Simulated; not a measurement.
# Structure of GdCu₂

GdCu₂, orthorhombic, space group Imma (No. 74), a = 4.273 Å, b = 6.746 Å and c = 7.225 Å. This is the relaxed structure, by PBEsol.

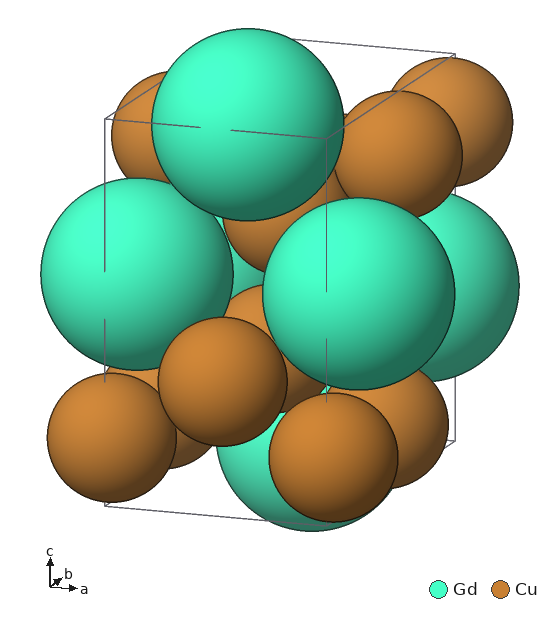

Balls are drawn so that nearest neighbours touch.

Around each Gd lie twelve Cu and four Gd, 2.93–3.66 Å away. Each Cu has six Gd and four Cu neighbours, 2.47–3.09 Å away.

The conventional cell holds 4 formula units in 208.3 Å³, which makes a density of 9.07 g/cm³.

Run time: 5 min on 8 threads of Arm Neoverse V1, shared host (cell relaxation, PBEsol, spin-polarised, GdCu2, 6 atoms, k-mesh 8×8×8, cutoff 420 eV).
